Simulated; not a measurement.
# The crystal structure of Li₂RhO₃

Li₂RhO₃ in the monoclinic space group C2/m, with a = 5.207 Å, b = 8.668 Å, c = 5.170 Å and β = 110.2°. This is the relaxed structure, by PBE.

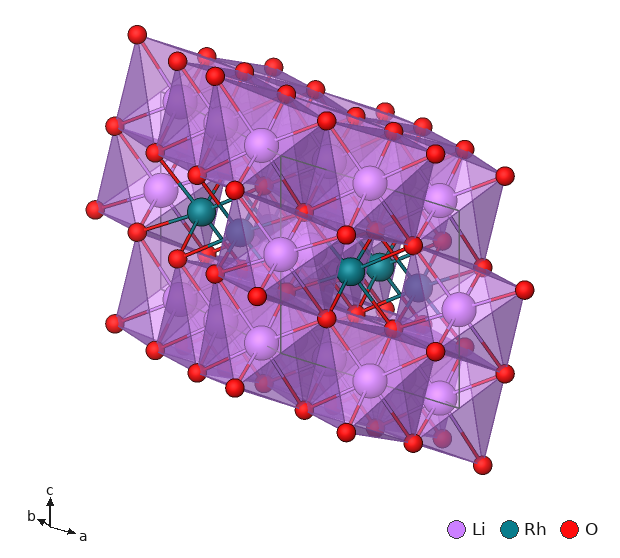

The Li atoms sit inside the shaded polyhedra. Thin lines mark the conventional cell. Atoms beyond the cell are drawn where they complete the neighbours of those inside.

Each Li has six O neighbours, 2.05–2.24 Å away, at the corners of an octahedron. Each Rh has six O neighbours, 2.01–2.03 Å away, at the corners of an octahedron. The LiO₆ octahedra share edges and corners with one another. The RhO₆ octahedra share edges with one another. Each O is bound to four Li and two Rh. Taken together, the bonds run through the whole crystal in three dimensions.

With 4 formula units in a cell of 219.0 Å³ the density is 5.00 g/cm³.

Measured cost: 65 s on 8 threads of Arm Neoverse V1, shared host (cell relaxation, PBE, Li2RhO3, 12 atoms, k-mesh 8×8×6, cutoff 420 eV).
